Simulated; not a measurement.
Run report: Ge, geometry relaxation (part 1 of 3)

- system: Ge (P6₃/mmc, 4 atoms in the cell)
- method: DFT r2SCAN, scalar-relativistic, plane waves, PAW, no spin polarisation

The structure was made by swapping elements on the sites of another compound; it need not be a known phase. It belongs to a series of runs on one base structure; here: C -> Ge on all its sites, cell and atoms relaxed.

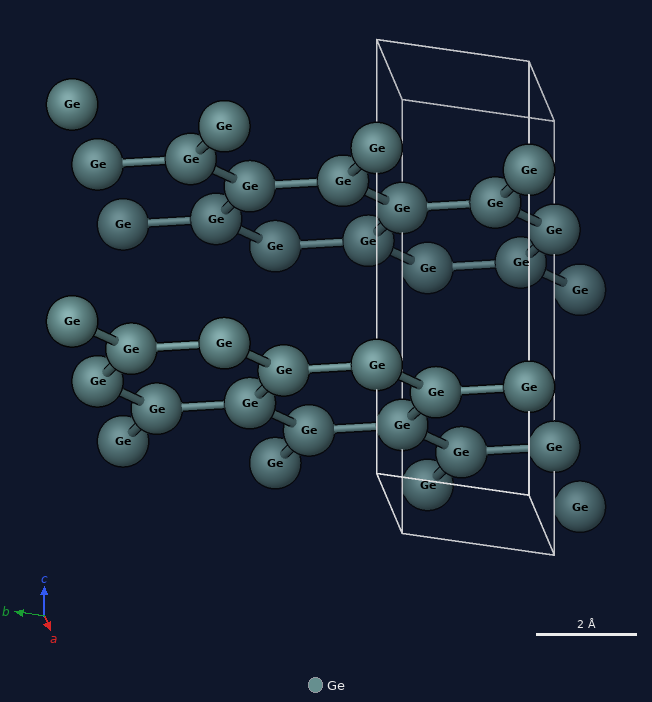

*The input geometry (ball-and-stick view of the cell of the calculation, repeated 2 × 3 × 1, seen at an oblique angle). An atom can appear more than once, as a periodic image.*

Near neighbours in the periodic cell (some may lie outside the picture): Ge has 3 Ge at 1.89 Å.

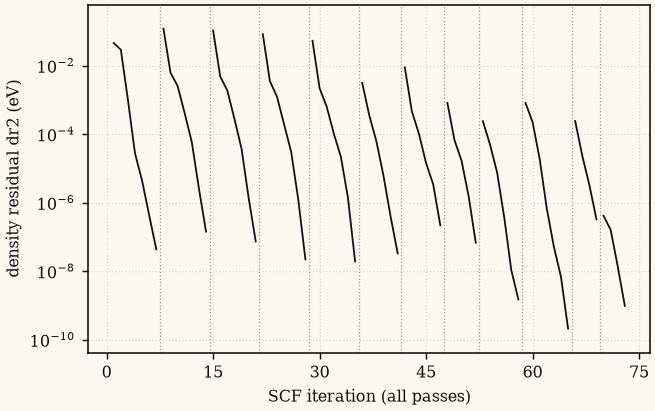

*Convergence of the self-consistent field: density residual dr2 against the SCF iteration. The dotted lines part the SCF passes of the relaxation: geometry steps, rejected trials and re-solves on a re-selected basis.*

The 12 passes take 4 to 7 iterations each, 73 in all.

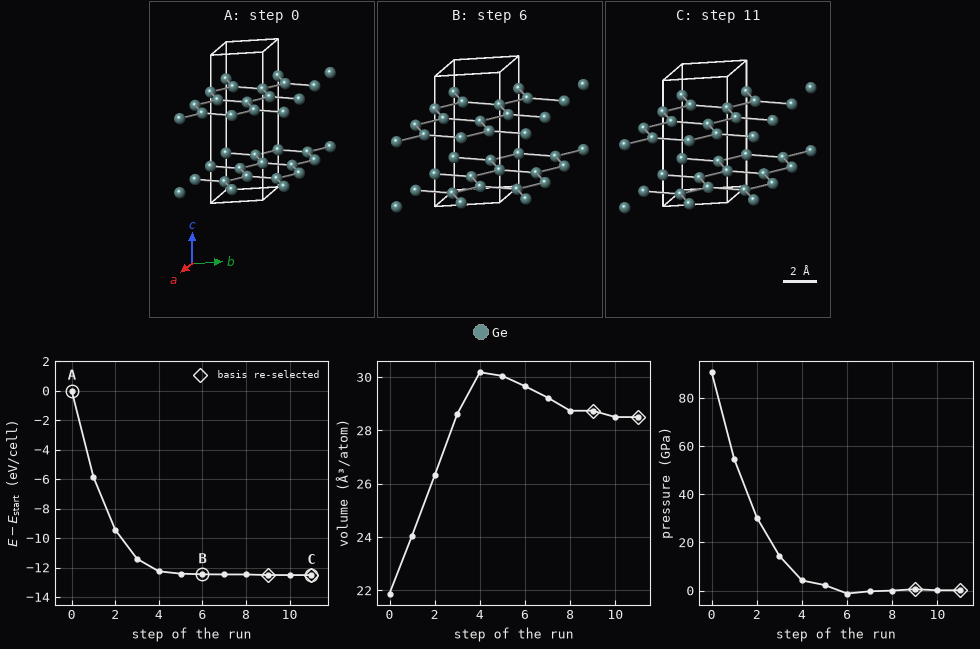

*Frames of the relaxation (ball-and-stick view of the cell of the calculation, repeated 3 × 2 × 1, seen slightly off an axis) above the curves, on which the letters mark them (the first geometry is step 0 here and step 1 in the log).*

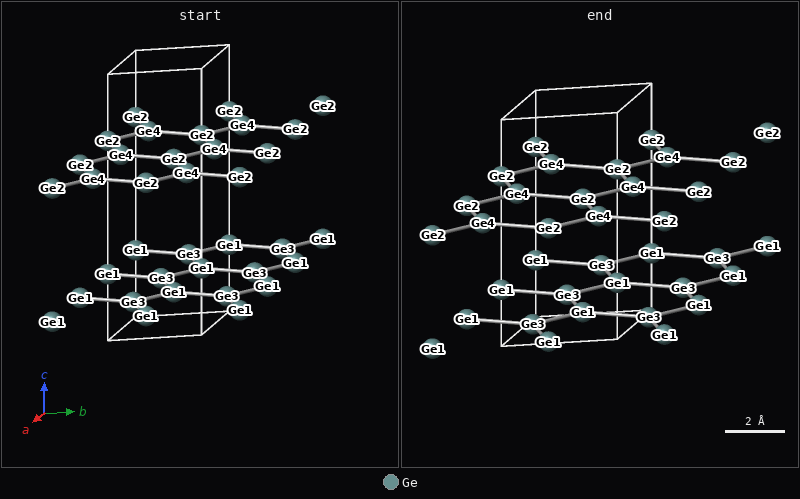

*Before (left) and after (right) the relaxation, at one scale (ball-and-stick view of the cell of the calculation, repeated 3 × 2 × 1, seen slightly off an axis).*

After 9 geometry steps the energy has fallen by 12.513 eV per cell of the calculation. All forces vanish by symmetry, so only the cell relaxes. Pressure: 90.66 GPa at the start and 0.13 GPa at the end. 1 further SCF at an unchanged geometry re-selected the plane-wave basis for the new cell. No atom moves by more than 0.005 Å relative to the cell. Cell: a = b 3.280 → 4.058 Å (+23.7 %), c 9.397 → 7.993 Å (−14.9 %). Volume +30.2 %. Among the contacts that change: Ge1–Ge3 1.894 → 2.343 Å. The space group stays P6_3/mmc (No. 194). The energy change given includes the shifts at the re-selections in mid-walk, which come without any move. A last SCF at the same geometry on a re-selected plane-wave basis shifts the energy by +0.2 meV per cell of the calculation. (Atoms are counted from 1 in the order of the input.)

The input and output of the run follow.

**Input**
```yaml
crystal:
  lattice:
    - [3.2796820825, 0.0, 0.0]
    - [-1.6398410412, 2.8402879998, 0.0]
    - [0.0, 0.0, 9.3970006597]
  atoms:
    - { symbol: Ge, position: [0.0, 0.0, 0.25] }
    - { symbol: Ge, position: [0.0, 0.0, 0.75] }
    - { symbol: Ge, position: [0.3333333333, 0.6666666667, 0.25] }
    - { symbol: Ge, position: [0.6666666667, 0.3333333333, 0.75] }
basis:
  ecutwfc: 500
kpoints:
  mp_grid: { grid: [6, 6, 2] }
hamiltonian:
  xc: r2scan
scf:
  occupations: { method: gaussian, width: 0.1 }
output:
  forces: true
  stress: true
  eigenvalues: true
relax:
  adjacent_minimum: "off"
  f_tol: 0.05
  max_steps: 60
  cell: { stress_tol: 0.5 }
```

Launched with:
```bash
dft run input.yaml --threads 1 --pin off --max-ram 2560MiB --backend cpu --events-out ev --progress --plain --runs-dir out
```

**Output**
```
Engine: dft, aarch64-unknown-linux-gnu
Pseudopotentials: kind: paw
Pseudopotential: Ge, paw, valence charge 14, recommended cutoff 500 eV (meta_gga), Ge.paw
Functional definition: r2SCAN
  parameter k0 = 0.174
  parameter k1 = 0.065
  parameter a1 = 4.9479
  exchange = r2scan_x(k0 = k0, k1 = k1, a1 = a1)
  correlation = r2scan_c
Crystal: 4 atoms, lattice volume = 87.535 Å³
Basis set: ecut = 500 eV, 2165 PW (Γ), exchange–correlation on 96×96×288 points (64 copies of the dense FFT grid, shifted against one another)
Bands: 34, of which v1, the nominal top of the filled ones, is band 28 counted from 1 (27 counted from 0)
Symmetry: 24 space group operations
Space group: P63/mmc (ITA 194), of the structure as read, at distance tolerance 4.4e-5 Å
k-points: 14 of 72
Non-local potential: Ge, projectors of the file, l = 0: 2, l = 1: 2, l = 2: 3, l = 3: 1
PAW form: soft (Blöchl's): semilocal exchange-correlation on the pseudo side does not see the compensation charge
PAW frozen core: Ge, regenerated for the run's functional (the file was generated under x = pbe(κ = 0.804, μ = 0.2195149727645171), c = pbe(β = 0.06672455060314922))
PAW one-centre angular grid: Ge, 590 points (default); XC on 160 Gauss nodes
Initial density: superposition of atomic densities (neutral atoms: chi_scale 0, normalization atom), corrected by the library's trained network
Initial wavefunctions: pseudopotential atomic-orbital guess
Functional: x = r2scan, c = r2scan; τ floored in thin density (d = 2e-4 eV/Å³)
SCF iter   1: F=—  HF=-17196.511729 eV  |F-HF|=—  |Δ(HF+E_count)|=         —  Δρ=7.03e-3  dr2=4.54e-2  dr2_τ=1.01e-1  ethr=1.77e-3  ⟨swp⟩=6.1  Hψ=1863  notcnv=0
preconditioner: auto → LDOS  [metal: Δε(μ)=0.017 eV  Ē_g=25.681 eV  σ=0.100 eV  W_gap=0.10  n_scr=24 (ndim 8)  ℏωp=29.7 eV  f_vac=0.287  D(μ)=1.99/eV (n_scr^D=6)  β→1.0]
SCF iter   2: F=—  HF=-17196.617914 eV  |F-HF|=—  |Δ(HF+E_count)|=   1.06e-1  Δρ=6.63e-3  dr2=2.90e-2  dr2_τ=2.00e-4  ethr=8.10e-5  ⟨swp⟩=2.2  Hψ=1054  notcnv=0  defer=19
SCF iter   3: F=—  HF=-17196.589592 eV  |F-HF|=—  |Δ(HF+E_count)|=   2.83e-2  Δρ=1.41e-3  dr2=9.89e-4  dr2_τ=1.11e-5  ethr=5.18e-5  ⟨swp⟩=2.0  Hψ=914  notcnv=0  defer=19
SCF iter   4: F=—  HF=-17196.589460 eV  |F-HF|=—  |Δ(HF+E_count)|=   1.32e-4  Δρ=1.77e-4  dr2=2.71e-5  dr2_τ=3.26e-7  ethr=1.77e-6  ⟨swp⟩=2.0  Hψ=852  notcnv=0  defer=19
SCF iter   5: F=—  HF=-17196.589468 eV  |F-HF|=—  |Δ(HF+E_count)|=   7.95e-6  Δρ=8.41e-5  dr2=4.31e-6  dr2_τ=4.59e-8  ethr=4.84e-8  ⟨swp⟩=2.0  Hψ=856  notcnv=0  defer=19
SCF iter   6: F=—  HF=-17196.589464 eV  |F-HF|=—  |Δ(HF+E_count)|=   4.07e-6  Δρ=2.47e-5  dr2=4.19e-7  dr2_τ=7.60e-9  ethr=7.70e-9  ⟨swp⟩=2.0  Hψ=852  notcnv=0  defer=19
SCF iter   7: F=-17196.589464 eV  HF=-17196.589464 eV  |F-HF|=4.26e-9  |Δ(HF+E_count)|=   3.56e-7  Δρ=5.47e-6  dr2=4.31e-8  dr2_τ=7.89e-10  ethr=1.79e-10  ⟨swp⟩=9.6  Hψ=2213  notcnv=0
SCF 1 converged in 7 iterations: F = -17196.589464 eV  dr2 = 4.31e-8
  greatest PAW one-centre occupation: 0.999 electrons in one spin orbital (limit 2), on the Ge atom at site 3 (counted from 0), in its partial waves of l = 2
relax step   1: F+E_penalty+E_count = -17196.58946403 eV  Δ(F+E_penalty+E_count) = +0.000e0 eV  max|allowed force component| = 1.804e-16 eV/Å  Δτ_max = 0.0000 Å  P = +90.665 GPa  Ω = 87.535 Å³  (7 SCF iters, dr2 threshold 1.00e-7 eV, accepted)
Crystal: 4 atoms, lattice volume = 96.233 Å³
Basis set: ecut = 500 eV, 2435 PW (Γ), exchange–correlation on 96×96×288 points (64 copies of the dense FFT grid, shifted against one another)
Initial density: handed on by an earlier stage of this run
Initial wavefunctions: those handed on with the density
iter 1 solved again at ethr=2.11e-4 eV; its pass at ethr=3.10e-3 eV (dr2=1.18e-1 eV) is discarded
SCF iter   1: F=—  HF=-17202.354127 eV  |F-HF|=—  |Δ(HF+E_count)|=         —  Δρ=8.51e-3  dr2=1.20e-1  dr2_τ=9.35e-2  ethr=2.11e-4  ⟨swp⟩=1.0  Hψ=2409  notcnv=0
preconditioner: auto → LDOS  [metal: Δε(μ)=0.020 eV  Ē_g=24.676 eV  σ=0.100 eV  W_gap=0.11  n_scr=24 (ndim 8)  ℏωp=28.3 eV  f_vac=0.301  D(μ)=1.85/eV (n_scr^D=4)  β→1.0]
SCF iter   2: F=—  HF=-17202.451095 eV  |F-HF|=—  |Δ(HF+E_count)|=   9.70e-2  Δρ=2.91e-3  dr2=6.14e-3  dr2_τ=1.73e-4  ethr=2.11e-4  ⟨swp⟩=3.6  Hψ=1017  notcnv=0
SCF iter   3: F=—  HF=-17202.456885 eV  |F-HF|=—  |Δ(HF+E_count)|=   5.79e-3  Δρ=1.62e-3  dr2=2.53e-3  dr2_τ=2.61e-5  ethr=1.10e-5  ⟨swp⟩=2.0  Hψ=1000  notcnv=0  defer=14
SCF iter   4: F=—  HF=-17202.455548 eV  |F-HF|=—  |Δ(HF+E_count)|=   1.34e-3  Δρ=4.53e-4  dr2=4.02e-4  dr2_τ=4.11e-6  ethr=4.51e-6  ⟨swp⟩=2.0  Hψ=851  notcnv=0  defer=14
SCF iter   5: F=—  HF=-17202.455610 eV  |F-HF|=—  |Δ(HF+E_count)|=   6.15e-5  Δρ=1.62e-4  dr2=5.77e-5  dr2_τ=3.64e-7  ethr=7.18e-7  ⟨swp⟩=2.2  Hψ=631  notcnv=0  defer=14
SCF iter   6: F=—  HF=-17202.455627 eV  |F-HF|=—  |Δ(HF+E_count)|=   1.74e-5  Δρ=3.13e-5  dr2=2.57e-6  dr2_τ=8.64e-9  ethr=1.03e-7  ⟨swp⟩=2.0  Hψ=579  notcnv=0  defer=14
SCF iter   7: F=-17202.455627 eV  HF=-17202.455628 eV  |F-HF|=2.88e-7  |Δ(HF+E_count)|=   3.22e-7  Δρ=1.31e-5  dr2=1.42e-7  dr2_τ=8.06e-10  ethr=7.14e-10  ⟨swp⟩=9.5  Hψ=2359  notcnv=0
SCF 2 converged in 7 iterations: F = -17202.455627 eV  dr2 = 1.42e-7
  greatest PAW one-centre occupation: 0.998 electrons in one spin orbital (limit 2), on the Ge atom at site 3 (counted from 0), in its partial waves of l = 2
relax step   2: F+E_penalty+E_count = -17202.45562743 eV  Δ(F+E_penalty+E_count) = -5.866e0 eV  max|allowed force component| = 9.252e-17 eV/Å  Δτ_max = 0.0000 Å  P = +54.567 GPa  Ω = 96.233 Å³  energy of the carried Pulay correction = -1.932e-3 eV  (7 SCF iters, dr2 threshold 4.00e-7 eV, accepted)
Crystal: 4 atoms, lattice volume = 105.256 Å³
Basis set: ecut = 500 eV, 2735 PW (Γ), exchange–correlation on 96×96×288 points (64 copies of the dense FFT grid, shifted against one another)
iter 1 solved again at ethr=1.87e-4 eV; its pass at ethr=3.10e-3 eV (dr2=1.04e-1 eV) is discarded
SCF iter   1: F=—  HF=-17205.937944 eV  |F-HF|=—  |Δ(HF+E_count)|=         —  Δρ=7.34e-3  dr2=1.06e-1  dr2_τ=7.27e-2  ethr=1.87e-4  ⟨swp⟩=1.0  Hψ=2362  notcnv=0
preconditioner: auto → LDOS  [metal: Δε(μ)=0.022 eV  Ē_g=24.161 eV  σ=0.100 eV  W_gap=0.13  n_scr=36 (ndim 8)  ℏωp=27.1 eV  f_vac=0.288  D(μ)=1.84/eV (n_scr^D=4)  β→1.0]
SCF iter   2: F=—  HF=-17206.031661 eV  |F-HF|=—  |Δ(HF+E_count)|=   9.37e-2  Δρ=2.50e-3  dr2=4.79e-3  dr2_τ=1.41e-4  ethr=1.87e-4  ⟨swp⟩=3.1  Hψ=871  notcnv=0  defer=2
SCF iter   3: F=—  HF=-17206.036754 eV  |F-HF|=—  |Δ(HF+E_count)|=   5.09e-3  Δρ=1.36e-3  dr2=1.87e-3  dr2_τ=1.97e-5  ethr=8.55e-6  ⟨swp⟩=2.0  Hψ=973  notcnv=0  defer=16
SCF iter   4: F=—  HF=-17206.035650 eV  |F-HF|=—  |Δ(HF+E_count)|=   1.10e-3  Δρ=3.62e-4  dr2=2.78e-4  dr2_τ=2.84e-6  ethr=3.34e-6  ⟨swp⟩=2.0  Hψ=852  notcnv=0  defer=16
SCF iter   5: F=—  HF=-17206.035701 eV  |F-HF|=—  |Δ(HF+E_count)|=   5.14e-5  Δρ=1.25e-4  dr2=3.77e-5  dr2_τ=2.37e-7  ethr=4.96e-7  ⟨swp⟩=3.0  Hψ=852  notcnv=0  defer=16
SCF iter   6: F=—  HF=-17206.035712 eV  |F-HF|=—  |Δ(HF+E_count)|=   1.09e-5  Δρ=2.26e-5  dr2=1.39e-6  dr2_τ=5.13e-9  ethr=6.72e-8  ⟨swp⟩=2.0  Hψ=574  notcnv=0  defer=16
SCF iter   7: F=-17206.035712 eV  HF=-17206.035713 eV  |F-HF|=1.56e-7  |Δ(HF+E_count)|=   3.30e-7  Δρ=9.00e-6  dr2=7.34e-8  dr2_τ=4.00e-10  ethr=7.14e-10  ⟨swp⟩=9.6  Hψ=2237  notcnv=0
SCF 3 converged in 7 iterations: F = -17206.035712 eV  dr2 = 7.34e-8
  greatest PAW one-centre occupation: 0.998 electrons in one spin orbital (limit 2), on the Ge atom at site 1 (counted from 0), in its partial waves of l = 2
relax step   3: F+E_penalty+E_count = -17206.03571248 eV  Δ(F+E_penalty+E_count) = -3.580e0 eV  max|allowed force component| = 2.267e-16 eV/Å  Δτ_max = 0.0000 Å  P = +30.329 GPa  Ω = 105.256 Å³  energy of the carried Pulay correction = -3.738e-3 eV  (7 SCF iters, dr2 threshold 4.00e-7 eV, accepted)
Crystal: 4 atoms, lattice volume = 114.475 Å³
Basis set: ecut = 500 eV, 2867 PW (Γ), exchange–correlation on 96×96×288 points (64 copies of the dense FFT grid, shifted against one another)
iter 1 solved again at ethr=1.44e-4 eV; its pass at ethr=3.10e-3 eV (dr2=8.06e-2 eV) is discarded
```

Run time: the r2SCAN cell relaxation behind this (4 atoms in its input) took 2.4 min of wall time on one thread of Arm Neoverse N1, with a peak memory of 0.6 GiB. The host was shared with other jobs. The program was a development build.
